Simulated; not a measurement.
**Energy of Be$_{3}$N$_{2}$ along a strain of the cell**

System: Be$_{3}$N$_{2}$ (P-3m1, 5 atoms in the cell).
Method: DFT LDA, scalar-relativistic, plane waves, PAW, no spin polarisation.

The 5 runs differ only in the geometry, by a strain of the cell at fixed fractional positions. Against run 3, the strain is εzz = η. The structure derives from a Materials Project entry.

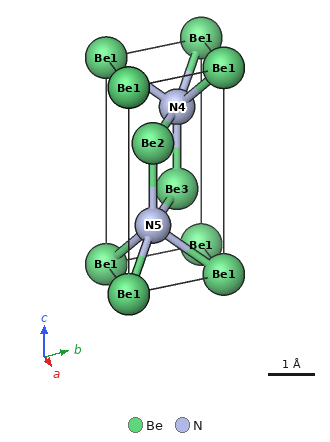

Figure 1. The structure of run 3 (ball-and-stick view of the cell of the calculation, seen slightly off an axis; atoms are numbered from 1 in the order of the input).

**Input of run 3**
```yaml
crystal:
  lattice:
    - [2.7332443826, 0.0, 0.0]
    - [-1.3666221913, 2.3670590701, 0.0]
    - [0.0, 0.0, 4.667022]
  atoms:
    - { symbol: Be, position: [0.0, 0.0, 0.0] }
    - { symbol: Be, position: [0.6666666667, 0.3333333333, 0.649633] }
    - { symbol: Be, position: [0.3333333333, 0.6666666667, 0.350367] }
    - { symbol: "N", position: [0.3333333333, 0.6666666667, 0.747058] }
    - { symbol: "N", position: [0.6666666667, 0.3333333333, 0.252942] }
basis:
  ecutwfc: 420
kpoints:
  mp_grid: { grid: [9, 9, 6] }
hamiltonian:
  xc: lda
scf:
  occupations: { method: gaussian, width: 0.05 }
output:
  forces: true
  stress: true
  eigenvalues: true
```

Run 2 differs from it as follows:
```diff
-    - [0.0, 0.0, 4.667022]
+    - [0.0, 0.0, 4.59701667]
```

**Results, with one run withheld**

```csv
run,strain parameter η (%),"free energy per atom, from the lowest run given (meV)",pressure (GPa),gap on the mesh (eV)
1,−3.0000,1.92,12.72,4.49
2,−1.5000,?,?,?
3,0.0000,0.00,5.75,4.40
4,1.5000,5.13,2.74,4.31
5,3.0000,13.86,0.01,4.14
```

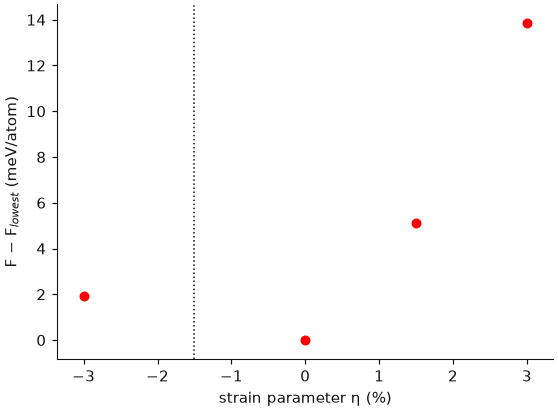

Figure 2. Free energy per atom of the runs given; the dotted line marks run 2.

Estimate the energy of run 2 from the others.

A quadratic polynomial in the coordinate, fitted to the 4 runs given, misses them by at most 0.10 meV per atom. With x = η − 0.3750, it reads F = 0.94696 + 2.6506 x + 0.8697 x² (meV per atom). At run 2 it gives −0.97 meV per atom, and the run itself gives −1.18. The fit has its minimum at η = −1.1489 %. The gap on the mesh goes, without turning, from 4.49 eV in run 1 to 4.14 eV in run 5; run 2 has 4.45 eV. These are gaps of this functional on this mesh, which can miss the band edges; they aren't the measured gap.

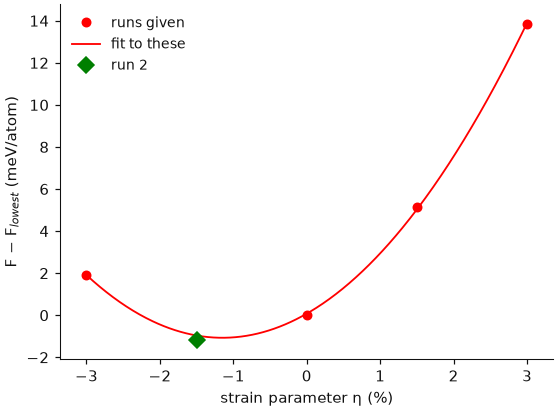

Figure 3. The fit and the withheld run.

**Output, shortened to warnings, some set-up lines, iterations and results (run 2)**
```
Basis set: ecut = 420 eV, 585 PW (Γ)
Symmetry: 12 space group operations
k-points: 62 of 486
Initial density: superposition of atomic densities (neutral atoms: chi_scale 0, normalization atom), corrected by the library's trained network
[...]
SCF iter   1: F=—  HF=-1017.552982 eV  |F-HF|=—  |Δ(HF+E_count)|=         —  Δρ=8.37e-3  dr2=2.23e-2  ethr=1.77e-3  ⟨swp⟩=5.5  Hψ=4959  notcnv=0
SCF iter   2: F=—  HF=-1017.545330 eV  |F-HF|=—  |Δ(HF+E_count)|=   7.65e-3  Δρ=2.84e-3  dr2=1.52e-3  ethr=1.39e-4  ⟨swp⟩=2.7  Hψ=1750  notcnv=0  defer=58
SCF iter   3: F=—  HF=-1017.544643 eV  |F-HF|=—  |Δ(HF+E_count)|=   6.86e-4  Δρ=1.26e-3  dr2=2.14e-4  ethr=9.47e-6  ⟨swp⟩=2.2  Hψ=1037  notcnv=0
SCF iter   4: F=—  HF=-1017.544506 eV  |F-HF|=—  |Δ(HF+E_count)|=   1.38e-4  Δρ=2.35e-4  dr2=7.99e-6  ethr=1.34e-6  ⟨swp⟩=2.3  Hψ=1109  notcnv=0
SCF iter   5: F=—  HF=-1017.544499 eV  |F-HF|=—  |Δ(HF+E_count)|=   6.54e-6  Δρ=1.32e-5  dr2=1.47e-8  ethr=4.99e-8  ⟨swp⟩=2.3  Hψ=1150  notcnv=0
SCF iter   6: F=-1017.544499 eV  HF=-1017.544499 eV  |F-HF|=2.43e-11  |Δ(HF+E_count)|=   1.17e-8  Δρ=7.69e-7  dr2=6.93e-11  ethr=9.18e-11  ⟨swp⟩=1.5  Hψ=2268  notcnv=0
SCF 1 converged in 6 iterations: F = -1017.544499 eV  dr2 = 6.93e-11
SCF converged after 6 iterations
Free energy (F): -1017.544499 eV
Harris-Foulkes:  -1017.544499 eV  (|F-HF|=2.43e-11)
Internal energy: -1017.544499 eV  (E = F + TS)
E sigma→0 (E₀):  -1017.544499 eV
Fermi energy:    12.024017 eV
--- Per-component energies (eV) ---
  E_band       = 49.627494
  E_kinetic    = 339.821282
  E_local      = -360.482187  (includes V_loc(G=0)·N_el)
  E_nonlocal   = 108.640886
  E_hartree    = 114.624898
  E_xc         = -182.965361
  E_vxc        = -221.217127  (∫ρ·V_xc dr)
  E_paw        = -403.023407  (= ΣΔE_a)
  E_vpaw       = -46.385397  (= ΣTr[D̂ρ^β])
  E_aug_tail   = 0.000186  (compensation charges beyond the density's cutoff)
  E_ewald      = -634.411746
  E_core_change = 0.250949  (= ΣΔE_core)
  E_smearing   = -0.000000  (= −TS)
  E_closure    = -0.000000  (closes the sum)
  Σ components = -1017.544499   (vs F -1017.544499, Δ=0.00e0)
--- Forces (eV/Å), atoms counted from 1 ---
  atom   1  Be     0.00000000     0.00000000     0.00000000
  atom   2  Be     0.00000000     0.00000000    -0.10733829
  atom   3  Be     0.00000000    -0.00000000     0.10733829
  atom   4  N     -0.00000000     0.00000000     0.22607753
  atom   5  N     -0.00000000    -0.00000000    -0.22607753
  max |Σ_I F_I| component: 1.48e-16 eV/Å
--- Stress (GPa, compression-positive) ---
       12.812186      -0.000000      -0.000000
        0.000000      12.812186       0.000000
       -0.000000       0.000000       1.575412
  P = ⅓ Tr σ = 9.0666 GPa (90.666 kbar)
```

Cost: 5 timed runs behind this (LDA single point; inputs of 5 atoms) took 1.6 to 1.7 s of wall time each (median 1.6 s), on one thread (processor not recorded). The program was a development build.
